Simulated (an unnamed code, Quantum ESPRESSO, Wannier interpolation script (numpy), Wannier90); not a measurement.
# SrTl: Hall conductivities by two programs, part 2 of 2

The same cell of SrTl goes through two programs. Which numbers are robust?

unnamed code, and Quantum ESPRESSO with Wannier90; PBE, plane waves, spinors with spin–orbit coupling; Wannier interpolation.

So far. Step 4 (Berry-phase sums): On the meshes from coarse to fine the spin Hall component z:xy at 300 K reads 119, 111 and 112 (hbar/e) S/cm. The last step changes it by under 1 %, so at the Fermi energy the sum has settled for this model. Step 5 (The state with spin–orbit coupling, Quantum ESPRESSO): The run, held to time reversal, converged; its Fermi energy lies at 9.44 eV on this program's zero.

The database entry behind the starting cell is an old determination (1933), so it need not match the best structure at ambient conditions.

**9. Berry-phase sums**

Level of this step: Wannier interpolation of PBE plane-wave DFT on spinors with spin-orbit coupling, PseudoDojo norm-conserving fully relativistic potentials; rigid bands, intrinsic parts (Wannier interpolation script (numpy)).

The same sums are made on Wannier90's model.

A script takes Wannier90's subspace and gauge as they are, with no iterations of its own, and reads the exact spin matrices. Pairs of states closer than 0.02 eV are damped in the spin and orbital sums (the key broadening serves the optics alone). Meshes are rounded to multiples of the Wannier mesh, and the results are averaged over the point group, which imposes its zeros and equalities. 

Contents of berry.in:

```
seed = w
model = wannier90
reduce_mesh = true
fermi_energy = 9.43766
temperature = 300
threads = 2
electrons = 5
meshes = 24 24 24  52 52 52  76 76 76
outer_window = 1.26 30.8
frozen_window = 1.26 12.44
broadening = 0.05
```

Started as:

```sh
$ python berry.py berry.in
```

What it wrote:

```text
Wannier interpolation of Berry-phase quantities

 bands 54, functions 26, k-points 64 (4 4 4), neighbours 6
 states in the outer window: 46 to 52; frozen: 8 to 12
 subspace: Omega_I = 42.0131 A^2 [...]; least singular value of the projections 2.54e-02; [...]; share on the trial orbitals 0.9303
 total spread 69.0303 A^2
   n      centre (A)                     spread (A^2)
   1    0.0000    0.0000    0.0000     3.3923
   2    0.0000    0.0000    0.0000     3.3923
   3    0.0000    0.0000    0.0000     3.9610
   4    0.0000    0.0000    0.0000     3.9610
   5    0.0000    0.0000    0.0000     3.9610
   6    0.0000    0.0000    0.0000     3.9610
[...]
sums are averaged over 96 operations of the point group (48 with time reversal)
 Fermi level of the model for 5 electrons at 300 K: 9.2686 eV (-169 meV from the typed one)
 model ready after 3 s

 anomalous Hall conductivity at the Fermi level (S/cm)
   mesh            T = 0: yz          zx          xy    |  T: yz          zx          xy       seconds   points summed
   24   24   24          0.0         0.0         0.0  |         0.0         0.0         0.0       9.7     13824
   52   52   52          0.0         0.0         0.0  |         0.0         0.0         0.0       4.0      5376
   76   76   76          0.0         0.0         0.0  |         0.0         0.0         0.0       9.6     14080
 mesh 24 24 24: spin Hall z:xy x:yz y:zx     156.5     156.5     156.5; orbital     598.6     598.6     598.6; Nernst   0.000   0.000   0.000
 mesh 52 52 52: spin Hall z:xy x:yz y:zx     146.4     146.4     146.4; orbital     594.9     594.9     594.9; Nernst   0.000   0.000   0.000
 mesh 76 76 76: spin Hall z:xy x:yz y:zx     147.3     147.3     147.3; orbital     595.9     595.9     595.9; Nernst   0.000   0.000   0.000
 largest part removed by the averaging on the shifted mesh 24 24 24 (noise of model and mesh): ahc 0, shc 2, ohc 8

 at the Fermi level, T = 300 K: states below 4.999, density of states 1.145 /eV a cell
[...]
plasma energies xx yy zz (eV):    4.844    4.844    4.844
[...]
spin Hall conductivity ((hbar/e) S/cm); rows current, columns field
   x         0.0        0.0        0.0
             0.0        0.0      147.3
             0.0     -147.3        0.0
   y         0.0        0.0     -147.3
             0.0        0.0        0.0
           147.3        0.0        0.0
   z         0.0      147.3        0.0
          -147.3        0.0        0.0
             0.0        0.0        0.0
 orbital (atom-centred) Hall conductivity ((hbar/e) S/cm); rows current, columns field
   x         0.0        0.0        0.0
             0.0        0.0      595.9
             0.0     -595.9        0.0
   y         0.0        0.0     -595.9
             0.0        0.0        0.0
           595.9        0.0        0.0
   z         0.0      595.9        0.0
          -595.9        0.0        0.0
             0.0        0.0        0.0
[...]
done after 26 s
```

The job ended after 27 s (2 threads of Arm Neoverse V1, shared host; peak memory 0.21 GiB; 51 s of CPU time).

Counting electrons on the dense mesh moves the Fermi energy by -169 meV from the typed one; the mesh and smearing of the self-consistent run and the miss of the model all enter. All sums of the script use the moved value.

The model follows the run's bands within 1.5 eV of the Fermi energy to 29 meV r.m.s. and 102 meV at worst, inside the 50 and 400 meV that were set as limits.

On the meshes from coarse to fine the spin Hall component z:xy at 300 K reads 156, 146 and 147 (hbar/e) S/cm. The last step changes it by under 1 %, so at the Fermi energy the sum has settled for this model.

**10. Side by side**

Potentials: PAW in the unnamed code, norm-conserving in Quantum ESPRESSO. Cutoffs 420 and 789.1 eV, self-consistent meshes 5×5×5 and 5×5×5, smearing 0.05 and 0.05 eV.

| quantity | unnamed code | Quantum ESPRESSO |
| --- | --- | --- |
| spin Hall conductivity ((hbar/e) S/cm) | 112 | 147 |
| miss along the path near the Fermi energy, r.m.s. (eV) | 0.01561 | 0.0288 |

The runs together, line z:xy. Table of spin Hall conductivity, z:xy by shift of the Fermi energy, zero at the neutral filling; values in (hbar/e) S/cm:

| shift of the Fermi energy (eV) | unnamed code | Quantum ESPRESSO |
| --- | --- | --- |
| -1.4 | 28.2 | 39.3 |
| -1.2 | -74.2 | -65.7 |
| -1.0 | -143 | -134 |
| -0.8 | -135 | -127 |
| -0.6 | -7.10 | 2.00 |
| -0.4 | 97.3 | 113 |
| -0.2 | 118 | 147 |
| 0.0 | 112 | 147 |
| 0.2 | 209 | 227 |
| 0.4 | 272 | 263 |
| 0.6 | 221 | 153 |
| 0.8 | 85.5 | 28.2 |
| 1.0 | -3.4 | -35.1 |
| 1.2 | -42.0 | -42.0 |
| 1.4 | 16.5 | 9.80 |

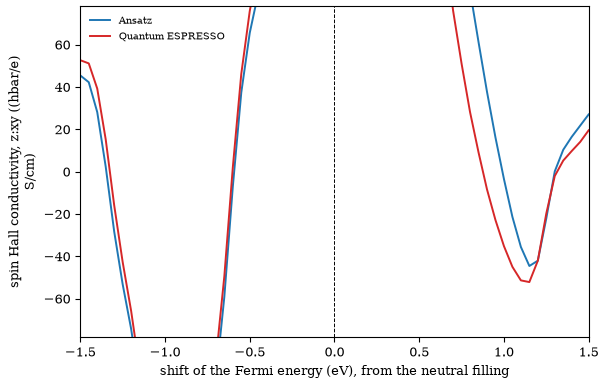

Spin Hall conductivity, z:xy, plotted against shift of the Fermi energy.

**11. Size in conductance quanta**

The volume an atom is 32.77 Å³, and its cube root, d = 3.20 Å, serves as a length scale. One conductance quantum over that length gives (e²/h)/d = 3.874×10⁻⁵ S / 3.20×10⁻⁸ cm = 1211 S/cm. The computed 147 (ħ/e) × S/cm is 0.12 of that. For a sample with a resistivity of 50 μΩ cm (σ = 2×10⁴ S/cm, a value assumed for the example) the spin Hall angle, θ = (2e/ħ) σ_s/σ, would be 2 × 147/20000 = 1.5 %; authors who leave out the factor 2 quote half of that.

**12. Summary of results**

```yaml
spin_hall_conductivity_dft: 112 (hbar/e) S/cm
spin_hall_conductivity_quantum_espresso: 147 (hbar/e) S/cm
```

**Reading.** The spin Hall conductivities, 112 and 147, differ by 24 % of the larger, more than the last mesh step of either sum. The cause can lie in the models or in the self-consistent states themselves; these runs don't tell which. Over the scan the two curves (z:xy) lie furthest apart at a shift of 0.65 eV (180 against 108), which is 27 % of the larger curve's peak. Both models are summed by one script on like meshes, so this tests the states and the Wannier functions, not the sum. The spin operators differ too: projected for the unnamed code, exact for Quantum ESPRESSO. postw90, at 0 K, on coarse meshes and at the typed Fermi energy (+169 meV from the one used above), gives a spin Hall component z:xy of 214 on 20×20×20; sums at 0 K on such meshes scatter, so these are rough checks. The orbital Hall values in the logs, 875 and 596, rest on different operators (the key l_leaves_out is set in one alone) and can't be compared. Only the intrinsic part is computed; wherever there are carriers, scattering adds side-jump and skew parts of either sign.

[Logs and program files are shortened in this print: banners, set-up blocks, solver, clock and traceback lines can be left out without a mark of their own.]

[Logs are printed without paths, hosts, clocks, repeated set-up lines and the standing remarks that a program may print on its own settings, such as how far it seeks lower states.]

[Hosts, paths, dates, database ids (printed as entryN), source tags and the programs' standing remarks are cut or masked in the printed files.]

[Where a cell is said to come from a database of computed structures, the database is the Materials Project.]

[Lattice constants of own cells that a recipe calls measured were typed without a cited source.]

[This study's Quantum ESPRESSO runs used version 7.5.]
